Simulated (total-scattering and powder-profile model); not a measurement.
# Small-angle scattering by a nanoparticle of MnCuAs

A sphere 3 nm across, with 912 atoms, was cut from crystalline MnCuAs, and its scattering of X-rays was summed over all pairs of atoms. It lies in vacuum.

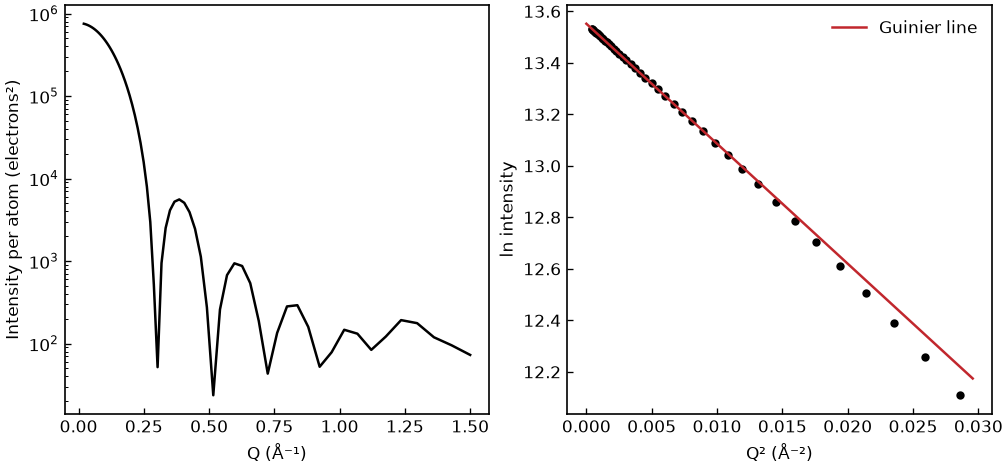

At small Q the intensity follows exp(−Q²R_g²/3). The slope of ln I against Q² is −46.6 Å², so R_g = √(3 × 46.6) = 11.8 Å; the atoms' positions give 11.6 Å. For a smooth sphere R_g = √(3/5) R, 11.6 Å for the radius of 15 Å. The first minimum, at 0.30 Å⁻¹, tells the size too: a sphere has it where QR = 4.49, so R = 14.9 Å.

Values given without a source come from calculations.
